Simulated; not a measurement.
# FeCu2GeS4 (Briartite): the g tensor from first principles

Wanted: g, the zero-field splitting and the hyperfine couplings of FeCu2GeS4 (Briartite).

Main program and level: unnamed code; DFT, PBE+U, plane-wave PAW, PAW set soft_2, collinear spin, scalar-relativistic.

**1. Set-up**

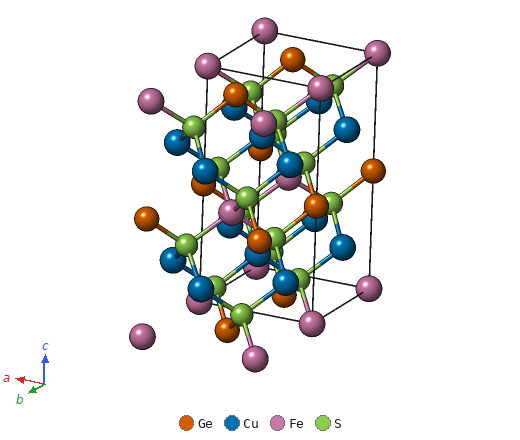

Start, viewed from a free direction; germanium orange, copper blue, iron pink, sulfur green. 1×2×1 cells are drawn. This picture shows the conventional cell, with its axes. Bonds to atoms that aren't drawn are left out. Some periodic images of atoms are drawn too.

The structure is an entry of the Crystallography Open Database.

The primitive cell that is run holds one Fe ion, whose images are parallel to it.

**2. The main run**

One collinear run gives the spin density, also at the nuclei; a second pass then couples the two spin channels by spin-orbit coupling for several directions of the moment, which gives orbital moments and direction energies. U = 4 eV on Fe is meant to offset the tendency of semilocal functionals to spread the spin.

input.yaml reads:

```yaml
crystal:
  lattice:
    - [-2.6625, 2.6625, 5.255]
    - [2.6625, -2.6625, 5.255]
    - [2.6625, 2.6625, -5.255]
  atoms:
    - { symbol: Ge, position: [0.5, 0.5, 0.0] }
    - { symbol: Cu, position: [0.25, 0.75, 0.5] }
    - { symbol: Cu, position: [0.75, 0.25, 0.5] }
    - { symbol: Fe, position: [0.0, 0.0, 0.0], spin: 4.0 }
    - { symbol: S, position: [0.3835, 0.8655, 0.0] }
    - { symbol: S, position: [0.6165, 0.6165, 0.482] }
    - { symbol: S, position: [0.8655, 0.3835, 0.0] }
    - { symbol: S, position: [0.1345, 0.1345, 0.518] }
magnetization:
  spin_polarized: true
kpoints:
  mp_grid: { grid: [5, 5, 5] }
scf:
  lower_state_search: "off"
  occupations: { method: fermi_dirac, width: 0.01 }
hamiltonian:
  xc: pbe
  hubbard: [{ species: Fe, l: d, u_eff: 4 }]
output:
  efg:
    contact_densities: true
    quadrupole_moments_barn: { Ge: -0.196, Cu: -0.22, S: -0.0694 }
  forces: true
  eigenstates:
    nscf_kmesh: { grid: [5, 5, 5] }
    top_band: c73
    magnetocrystalline_anisotropy:
      directions:
# [... lines on directions and stored grids left out ...]
```

Launch:

```
$ dft run input.yaml --threads 2 --pin off --max-ram 5120MiB --backend cpu --events-out ev --progress --plain --runs-dir out
```

Numbers of over 12 decimals in the logs are rounded to 6 here.

The program printed:

```text
[...]
Engine: dft, x86_64-unknown-linux-gnu
Pseudopotentials: kind: paw
Pseudopotential: Ge, paw, valence charge 14, recommended cutoff 420 eV (normal), Ge.paw
Pseudopotential: Cu, paw, valence charge 19, recommended cutoff 420 eV (normal), Cu.paw
Pseudopotential: Fe, paw, valence charge 16, recommended cutoff 420 eV (normal), Fe.paw
Pseudopotential: S, paw, valence charge 6, recommended cutoff 420 eV (normal), S.paw
Functional definition: PBE
  parameter kappa = 0.804
  parameter beta = 0.066725
  exchange = pbe_x(kappa = kappa, mu = beta*pi^2/3)
  correlation = pbe_c(beta = beta)
Crystal: 8 atoms, lattice volume = 149.009 Å³
Basis set: ecut = 420 eV, 2897 PW (Γ), exchange–correlation on 90×90×90 points (8 copies of the dense FFT grid, shifted against one another)
Bands: 58, of which v1, the nominal top of the filled ones, is band 46 counted from 1 (45 counted from 0)
Symmetry: 8 space group operations
Space group: I-42m (ITA 121), of the structure as read, at distance tolerance 5.3e-5 Å
Magnetic group: BNS 121.327 (UNI 987), of the structure as read, at distance tolerance 5.3e-5 Å
k-points: 18 of 125 (time reversal used)
Non-local potential: Ge, projectors of the file, l = 0: 2, l = 1: 2, l = 2: 3, l = 3: 1
Non-local potential: Cu, projectors of the file, l = 0: 3, l = 1: 2, l = 2: 3, l = 3: 1
Non-local potential: Fe, projectors of the file, l = 0: 3, l = 1: 2, l = 2: 3, l = 3: 1
Non-local potential: S, projectors of the file, l = 0: 2, l = 1: 2, l = 2: 2
PAW form: soft (Blöchl's): semilocal exchange-correlation on the pseudo side does not see the compensation charge
PAW one-centre angular grid: Ge, 590 points (default); XC on 64 Gauss nodes
PAW one-centre angular grid: Cu, 590 points (default); XC on 64 Gauss nodes
PAW one-centre angular grid: Fe, 590 points (default); XC on 64 Gauss nodes
PAW one-centre angular grid: S, 110 points (default); XC on 64 Gauss nodes
Initial density: superposition of atomic densities (chi_scale 0.1, normalization cell, long waves kept (reshape's long-wave potential 0.03 eV rms))
Starting moments: Σ|m| = 4 μB on 1 of 8 sites
Initial wavefunctions: pseudopotential atomic-orbital guess
Functional: x = pbe(κ = 0.804, μ = 0.219515), c = pbe(β = 0.066725)
SCF iter   1: F=—  HF=-25651.254170 eV  |F-HF|=—  |Δ(HF+E_count)|=         —  Δρ=3.07e-1 (↑1.92e-1 ↓3.07e-1)  dr2=3.39e2  dr2_m=1.68e1  M=0.168 μB ∫|m|=0.481 μB  β_m=0.30  ethr=3.10e-3  ⟨swp⟩=6.1  Hψ=7881  notcnv=0  defer=2
preconditioner: auto → Kerker (q_TF=auto, 2.518 Å⁻¹)  [metal: Δε(μ)=0.009 eV  Ē_g=11.536 eV  σ=0.010 eV  W_gap=0.22  n_scr=36 (ndim 8)  ℏωp=25.1 eV  f_vac=0.000  D(μ)=8.73/eV (n_scr^D=92)]
spin=Collinear: Kerker preconditioning applied to the charge; magnetization (m = ρ↑ − ρ↓) channel mixes plain (no charge-response kernel on spin).
SCF iter   2: F=—  HF=-25653.783162 eV  |F-HF|=—  |Δ(HF+E_count)|=    2.53e0  Δρ=1.37e-1 (↑1.37e-1 ↓1.36e-1)  dr2=7.41e1  dr2_m=1.23e-1  M=4.202 μB ∫|m|=4.869 μB  β_m=0.30  ethr=3.10e-3  ⟨swp⟩=4.5  Hψ=6668  notcnv=0  defer=141
SCF iter   3: F=—  HF=-25636.431929 eV  |F-HF|=—  |Δ(HF+E_count)|=    1.74e1  Δρ=6.54e-2 (↑5.36e-2 ↓6.54e-2)  dr2=1.47e1  dr2_m=1.50e-1  M=4.016 μB ∫|m|=4.615 μB  β_m=0.30  ethr=3.10e-3  ⟨swp⟩=3.2  Hψ=5023  notcnv=0  defer=217
SCF iter   4: F=—  HF=-25635.107491 eV  |F-HF|=—  |Δ(HF+E_count)|=    1.32e0  Δρ=7.29e-2 (↑2.06e-2 ↓7.29e-2)  dr2=1.27e1  dr2_m=1.29e0  M=3.553 μB ∫|m|=3.609 μB  β_m=0.30  ethr=3.10e-3  ⟨swp⟩=3.2  Hψ=4514  notcnv=0  defer=226
SCF iter   5: F=—  HF=-25634.702536 eV  |F-HF|=—  |Δ(HF+E_count)|=   4.05e-1  Δρ=2.08e-2 (↑1.40e-2 ↓2.08e-2)  dr2=7.50e-1  dr2_m=1.62e-1  M=4.000 μB ∫|m|=4.105 μB  β_m=0.30  ethr=3.10e-3  ⟨swp⟩=2.7  Hψ=3766  notcnv=0  defer=196
SCF iter   6: F=—  HF=-25635.526212 eV  |F-HF|=—  |Δ(HF+E_count)|=   8.24e-1  Δρ=2.71e-2 (↑2.56e-2 ↓2.71e-2)  dr2=3.81e0  dr2_m=6.23e-2  M=4.000 μB ∫|m|=4.196 μB  β_m=0.30  ethr=8.15e-4  ⟨swp⟩=3.1  Hψ=4409  notcnv=0  defer=214
SCF iter   7: F=—  HF=-25635.193689 eV  |F-HF|=—  |Δ(HF+E_count)|=   3.33e-1  Δρ=1.22e-2 (↑1.18e-2 ↓1.22e-2)  dr2=6.54e-1  dr2_m=6.34e-2  M=4.000 μB ∫|m|=4.091 μB  β_m=0.30  ethr=8.15e-4  ⟨swp⟩=2.4  Hψ=3886  notcnv=0  defer=231
SCF iter   8: F=—  HF=-25635.265732 eV  |F-HF|=—  |Δ(HF+E_count)|=   7.20e-2  Δρ=9.33e-3 (↑9.33e-3 ↓7.98e-3)  dr2=3.26e-1  dr2_m=4.10e-2  M=4.000 μB ∫|m|=4.074 μB  β_m=0.30  ethr=7.11e-4  ⟨swp⟩=2.0  Hψ=2393  notcnv=0  defer=231
Mixer restart at iter 8: flushing history
spin-set hold released at iteration 8 (the charge has settled, or the pull on large starting moments outlasts its swing): the magnetisation degrees of freedom join the quasi-Newton model from the next iteration; the mixer history was flushed
SCF iter   9: F=—  HF=-25635.293112 eV  |F-HF|=—  |Δ(HF+E_count)|=   2.74e-2  Δρ=5.96e-3 (↑4.72e-3 ↓5.96e-3)  dr2=2.72e-2  dr2_m=2.91e-2  M=4.000 μB ∫|m|=4.058 μB  β_m=0.36  ethr=3.54e-4  ⟨swp⟩=2.4  Hψ=2805  notcnv=0  defer=231
SCF iter  10: F=—  HF=-25635.340192 eV  |F-HF|=—  |Δ(HF+E_count)|=   4.71e-2  Δρ=3.93e-3 (↑3.06e-3 ↓3.93e-3)  dr2=1.70e-2  dr2_m=1.48e-2  M=4.000 μB ∫|m|=4.053 μB  β_m=0.37  ethr=2.96e-5  ⟨swp⟩=2.0  Hψ=3057  notcnv=0  defer=231
SCF iter  11: F=—  HF=-25635.377621 eV  |F-HF|=—  |Δ(HF+E_count)|=   3.74e-2  Δρ=2.62e-3 (↑2.39e-3 ↓2.62e-3)  dr2=1.28e-2  dr2_m=3.52e-3  M=4.000 μB ∫|m|=4.049 μB  β_m=0.49  ethr=1.85e-5  ⟨swp⟩=2.7  Hψ=3492  notcnv=0  defer=231
SCF iter  12: F=—  HF=-25635.384773 eV  |F-HF|=—  |Δ(HF+E_count)|=   7.15e-3  Δρ=9.00e-4 (↑5.01e-4 ↓9.00e-4)  dr2=1.78e-3  dr2_m=1.68e-4  M=4.000 μB ∫|m|=4.045 μB  β_m=0.72  ethr=1.39e-5  ⟨swp⟩=2.5  Hψ=3024  notcnv=0  defer=227
SCF iter  13: F=—  HF=-25635.385117 eV  |F-HF|=—  |Δ(HF+E_count)|=   3.43e-4  Δρ=2.76e-4 (↑2.01e-4 ↓2.76e-4)  dr2=2.71e-4  dr2_m=3.13e-5  M=4.000 μB ∫|m|=4.044 μB  β_m=0.83  ethr=1.94e-6  ⟨swp⟩=2.1  Hψ=3040  notcnv=0  defer=227
SCF iter  14: F=—  HF=-25635.385239 eV  |F-HF|=—  |Δ(HF+E_count)|=   1.23e-4  Δρ=1.77e-4 (↑1.60e-4 ↓1.77e-4)  dr2=1.56e-4  dr2_m=4.48e-7  M=4.000 μB ∫|m|=4.044 μB  β_m=0.92  ethr=2.94e-7  ⟨swp⟩=2.1  Hψ=2762  notcnv=0  defer=227
SCF iter  15: F=—  HF=-25635.385248 eV  |F-HF|=—  |Δ(HF+E_count)|=   8.27e-6  Δρ=6.07e-5 (↑3.19e-5 ↓6.07e-5)  dr2=1.25e-5  dr2_m=7.02e-7  M=4.000 μB ∫|m|=4.044 μB  β_m=0.90  ethr=1.70e-7  ⟨swp⟩=2.0  Hψ=3085  notcnv=0  defer=227
SCF iter  16: F=—  HF=-25635.385291 eV  |F-HF|=—  |Δ(HF+E_count)|=   4.36e-5  Δρ=3.81e-5 (↑2.74e-5 ↓3.81e-5)  dr2=5.33e-6  dr2_m=1.44e-7  M=4.000 μB ∫|m|=4.044 μB  β_m=0.91  ethr=1.35e-8  ⟨swp⟩=2.1  Hψ=2845  notcnv=0  defer=227
SCF iter  17: F=—  HF=-25635.385292 eV  |F-HF|=—  |Δ(HF+E_count)|=   3.23e-7  Δρ=1.02e-5 (↑1.02e-5 ↓8.16e-6)  dr2=9.89e-7  dr2_m=1.56e-8  M=4.000 μB ∫|m|=4.044 μB  β_m=0.95  ethr=5.79e-9  ⟨swp⟩=2.0  Hψ=2897  notcnv=0  defer=227
SCF iter  18: F=—  HF=-25635.385292 eV  |F-HF|=—  |Δ(HF+E_count)|=   2.82e-7  Δρ=1.28e-5 (↑8.58e-6 ↓1.28e-5)  dr2=5.83e-7  dr2_m=1.01e-8  M=4.000 μB ∫|m|=4.044 μB  β_m=0.80  ethr=1.07e-9  ⟨swp⟩=2.0  Hψ=3139  notcnv=0  defer=227
SCF iter  19: F=-25635.385292 eV  HF=-25635.385292 eV  |F-HF|=2.61e-8  |Δ(HF+E_count)|=   8.74e-8  Δρ=2.97e-6 (↑2.90e-6 ↓2.97e-6)  dr2=5.78e-8  dr2_m=1.40e-10  M=4.000 μB ∫|m|=4.044 μB  ethr=1.09e-10  ⟨swp⟩=13.1  Hψ=14992  notcnv=0
SCF 1 converged in 19 iterations: F = -25635.385292 eV  dr2 = 5.78e-8
  greatest PAW one-centre occupation: 1.004 electrons in one spin orbital (limit 2), on the Fe atom at site 3 (counted from 0), in its partial waves of l = 1
NSCF: frozen V_eff on 18 k-points
Magnetocrystalline anisotropy: 0 of 18 k-points coupled
Magnetocrystalline anisotropy: 18 of 18 k-points coupled
SCF converged after 19 iterations
Magnetization: 4.0000 μB (48.0000 up, 44.0000 down)
Absolute magnetization: 4.0442 μB (∫|ρ↑−ρ↓|, with the PAW one-centre terms)
Spin contamination: 0.0208 ħ² per cell (⟨S²⟩ above its minimum at these occupations)
Per-site moments (μB) at R_I (Å): [(0.00695591, 0.922932), (0.052307, 0.948644), (0.052307, 0.948644), (3.339325, 0.968840), (0.034366, 0.922932), (0.034366, 0.922932), (0.034366, 0.922932), (0.034366, 0.922932)]
Free energy (F): -25635.385292 eV
Harris-Foulkes:  -25635.385292 eV  (|F-HF|=2.61e-8)
Internal energy: -25635.385292 eV  (E = F + TS)
E sigma→0 (E₀):  -25635.385292 eV
Fermi energy:    8.994411 eV
[...]
--- Forces (eV/Å), atoms counted from 1 ---
  atom   1  Ge    -0.00000000     0.00000000     0.00000000
  atom   2  Cu    -0.00000000     0.00000000     0.00000000
  atom   3  Cu    -0.00000000    -0.00000000     0.00000000
  atom   4  Fe    -0.00000000    -0.00000000     0.00000000
  atom   5  S      0.08204900    -0.08204900     0.47601510
  atom   6  S      0.08204900     0.08204900    -0.47601510
  atom   7  S     -0.08204900     0.08204900     0.47601510
  atom   8  S     -0.08204900    -0.08204900    -0.47601510
  max |Σ_I F_I| component: 4.16e-17 eV/Å
--- PAW observables at the nuclei: V_zz in 10²¹ V/m², potentials from the cell's mean, atoms counted from 1 ---
[...]
atom   3  Cu V_zz =    -1.195382   η = 0.0000   by run symmetry: allowed   C_q = +6.3589 MHz
            electrostatic potential = -3755.237462 V   contact ρ = 147549.712215 e/Å³   contact ρ_s (e/Å³): all electrons +0.404645, valence +0.546883
  atom   4  Fe V_zz =   -14.810193   η = 0.0000   by run symmetry: allowed
            electrostatic potential = -3202.449552 V   contact ρ = 100566.925571 e/Å³   contact ρ_s (e/Å³): all electrons -2.204995, valence +5.809441
  atom   5  S  V_zz =   +12.165365   η = 0.0703   by run symmetry: allowed   C_q = -20.4145 MHz
            electrostatic potential = -1633.542450 V   contact ρ = 19766.058675 e/Å³   contact ρ_s (e/Å³): all electrons +0.526807, valence +0.531261
  atom   6  S  V_zz =   +12.165365   η = 0.0703   by run symmetry: allowed   C_q = -20.4145 MHz
            electrostatic potential = -1633.542450 V   contact ρ = 19766.058675 e/Å³   contact ρ_s (e/Å³): all electrons +0.526807, valence +0.531261
  atom   7  S  V_zz =   +12.165365   η = 0.0703   by run symmetry: allowed   C_q = -20.4145 MHz
            electrostatic potential = -1633.542450 V   contact ρ = 19766.058675 e/Å³   contact ρ_s (e/Å³): all electrons +0.526807, valence +0.531261
  atom   8  S  V_zz =   +12.165365   η = 0.0703   by run symmetry: allowed   C_q = -20.4145 MHz
            electrostatic potential = -1633.542450 V   contact ρ = 19766.058675 e/Å³   contact ρ_s (e/Å³): all electrons +0.526807, valence +0.531261
--- Band table (eV; the first three rows and the last of 36) ---
[...]
Occupation matrices written to <dir>
```

Run time: 2.6 min. Hardware: 2 threads of Intel Xeon Platinum 8259CL at 2.50GHz (Skylake/Cascade Lake), shared host; peak memory 1.1 GiB.

The cell carries 4.00 μB, S = 2 on each ion. Fe (atom 4) has 4 S at 2.35 Å round it and 3.34 μB in its sphere.

The spin-orbit pass, by direction of the magnetisation (its table summed over the atoms):

| direction | energy (meV) | orbital moment (μB) | on atom 4 (μB) |
| --- | --- | --- | --- |
| [1 0 0] | 0.0000 | 0.1125 | 0.1070 |
| [0 1 0] | 0.0000 | 0.1125 | 0.1070 |
| [0 0 1] | 1.8341 | 0.0216 | 0.0154 |
| [1 1 0] | -0.0002 | 0.1125 | 0.1070 |
| [1 0 1] | 0.9165 | 0.0671 | 0.0613 |
| [0 1 1] | 0.9165 | 0.0671 | 0.0613 |
| [1 1 1] | 0.6108 | 0.0822 | 0.0765 |

With g(n) = 2.0023 + L(n)/S, L and S summed over the cell's ions (S = 2), fitted to a symmetric tensor and averaged over the point group, the principal values are:

| g | axis x | axis y | axis z |
| --- | --- | --- | --- |
| 2.0131 | 0.00 | 0.00 | 1.00 |
| 2.0586 | 1.00 | 0.00 | 0.00 |
| 2.0586 | 0.00 | 1.00 | 0.00 |

The direction energies per ion, fitted to a tensor and divided by S(S − 1/2), give D = +4.93 cm⁻¹ (+148 GHz).

Isotropic hyperfine couplings from the spin density at the nuclei:

| atom | nucleus | atoms with this value | A_iso (MHz) |
| --- | --- | --- | --- |
| 2 | ⁶³Cu | 2 | 17.8 |
| 4 | ⁵⁷Fe | 1 | -11.8 |
| 5 | ³³S | 4 | 6.7 |
| 1 | ⁷³Ge | 1 | -0.8 |

The ion's own value rests on core polarisation and comes out too small in this program at this level.

**3. Levels and settings side by side**

No level is known beforehand to be right for these quantities, so U, numerical settings and the datasets are varied. Also left out: LDA, where the gap closes (under 0.06 eV), so that a single-ion reading fails.

Times are on 2 threads of Intel Xeon Platinum 8259CL at 2.50GHz (Skylake/Cascade Lake), shared host.

| run | mesh | time | moment (μB) | g₁ | g₂ | g₃ | D (MHz) | A_iso ⁵⁷Fe (MHz) | A_iso ⁶³Cu (MHz) |
| --- | --- | --- | --- | --- | --- | --- | --- | --- | --- |
| PBE+U Fe 4 eV | 5×5×5 | 2.6 min | 4.00 | 2.0131 | 2.0586 | 2.0586 | 1.5e5 | -11.8 | 17.8 |
| PBE | 5×5×5 | 2.7 min | 4.00 | 2.0218 | 2.0527 | 2.0527 | 1.4e5 | -12.2 | 23.9 |
| PBE+U Fe 2 eV | 5×5×5 | 2.6 min | 4.00 | 2.0178 | 2.0565 | 2.0565 | 1.4e5 | -12.1 | 20.4 |
| PBE+U Fe 4 eV, finer mesh | 7×7×7 | 4.2 min | 4.00 | 2.0131 | 2.0586 | 2.0586 | 1.5e5 | -11.8 | 17.9 |
| PBE+U Fe 4 eV, JTH datasets | 5×5×5 | 5.5 min | 4.00 | 2.0122 | 2.0565 | 2.0565 | 1.5e5 | -11.3 | 17.8 |

**4. A poor choice and what it does**

One setting is now spoilt on purpose, to see whether the program objects and how far the results move.

input.yaml, as its differences from that of step 2:

```diff
@@ -9,3 +9,3 @@
     - { symbol: Cu, position: [0.75, 0.25, 0.5] }
-    - { symbol: Fe, position: [0.0, 0.0, 0.0], spin: 4.0 }
+    - { symbol: Fe, position: [0.0, 0.0, 0.0] }
     - { symbol: S, position: [0.3835, 0.8655, 0.0] }
@@ -14,4 +14,2 @@
     - { symbol: S, position: [0.1345, 0.1345, 0.518] }
-magnetization:
-  spin_polarized: true
 kpoints:
```

The program printed:

```text
Error: output.eigenstates.magnetocrystalline_anisotropy without magnetization.spin_polarized: true — the anisotropy couples the two spin channels of a collinear magnet, and this run has not two; drop magnetocrystalline_anisotropy, or run it on two channels (magnetization.spin_polarized: true, without noncollinear)
```

Elapsed: 0.03 s, on 2 threads; peak memory 0.044 GiB.

The program refused the input. The fault: without spin polarisation there is no moment, so no g shift or coupling. The fix: switch spin polarisation on, with start moments on the magnetic atoms.

**5. Results**

| Property | Result |
| --- | --- |
| spin | S = 2 on Fe, 4 S at 2.35 Å |
| g | ⊥ 2.0586, ∥ 2.0131 |
| D | +4.93 cm⁻¹ (+148 GHz) |
| A_iso on Cu, atom 2 | 17.8 MHz (⁶³Cu) |
| A_iso on Fe, atom 4 | -11.8 MHz (⁵⁷Fe) |
| A_iso on S, atom 5 | 6.7 MHz (³³S) |
| A_iso on Ge, atom 1 | -0.8 MHz (⁷³Ge), unsettled: -0.9 to 7.6 over the runs |

**Reading.** As a paramagnet of local spins, FeCu2GeS4 (Briartite) has S = 2 on each ion and g = ⊥ 2.0586, ∥ 2.0131, with D = +4.93 cm⁻¹ (+148 GHz) (PBE+U Fe 4 eV); the run puts the contact coupling on Fe at -12 MHz. The shift is positive: in a shell more than half full the orbital moment adds to the spin. D > 0: the spin prefers the plane across the main axis. The mean g shift is +0.040 at U = 0 eV, +0.041 at U = 2 eV and +0.041 at U = 4 eV. The run with finer mesh moves g by less than 0.0001. Over the levels the principal g values move by up to 0.0087. Other datasets (JTH, at their own cutoff of 1350 eV) move it by 0.0021. Over the levels whose D holds up it spans +4.57 cm⁻¹ (+137 GHz) to +4.93 cm⁻¹ (+148 GHz). Orbital moments are counted in the atomic spheres alone. The contact coupling of a d ion comes from core polarisation, which the runs underestimate, at times by more than half, by the functional and perhaps by the program's treatment of the core; the orbital part of the hyperfine coupling isn't included. The parallel pattern is a device, not a claim about the crystal's order. In it the couplings also hold the fields sent by neighbouring ions, which cancel in part in other patterns, so they aren't those of a dilute ion. In a concentrated magnet the direction energies also hold anisotropic exchange.

[Logs are printed without paths, hosts, clocks, repeated set-up lines and the standing remarks that a program may print on its own settings, such as how far it seeks lower states.]

[Hosts, paths, dates, database ids (printed as entryN), source tags and the programs' standing remarks are cut or masked in the printed files.]

[A later check with an all-electron program, on Mn²⁺ in one crystal, gave about the same coupling, so for Mn the shortfall against experiment is probably not the program's treatment of the core; other ions were not checked so.]
